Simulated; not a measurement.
# GaAs and GaSb: how the bands change down the column

GaAs and GaSb in one structure type (F4̄3m), both from an r²SCAN calculation by the program. They differ in one element alone, As and Sb, which stand in one column of the periodic table. Each panel has its zero at its own valence-band top.

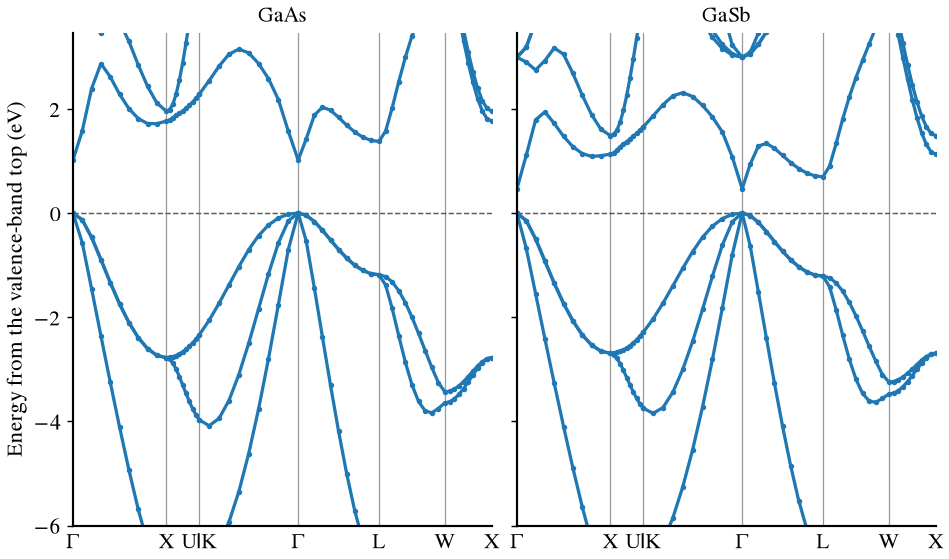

```
compound  a (Å)  gap on the path (eV)    kind  valence top  conduction bottom
    GaAs   5.65                  1.02  direct            Γ                  Γ
    GaSb   6.12                  0.47  direct            Γ                  Γ
```

From GaAs to GaSb the gap falls, from 1.02 to 0.47 eV. Both gaps are direct on this path. Spin–orbit coupling is left out, which matters most for the heaviest of them.

What the underlying runs cost (SCF and bands, r2SCAN, 2 atoms, cutoff 500 eV), on shared hosts:

| formula | k-mesh | hardware | wall time |
| --- | --- | --- | --- |
| GaAs | 8×8×8 | 12 threads of Intel Xeon 6975P-C (Granite Rapids) | 1.4 s |
| GaSb | 6×6×6 | 12 threads of Arm Neoverse V2 | 3.7 s |
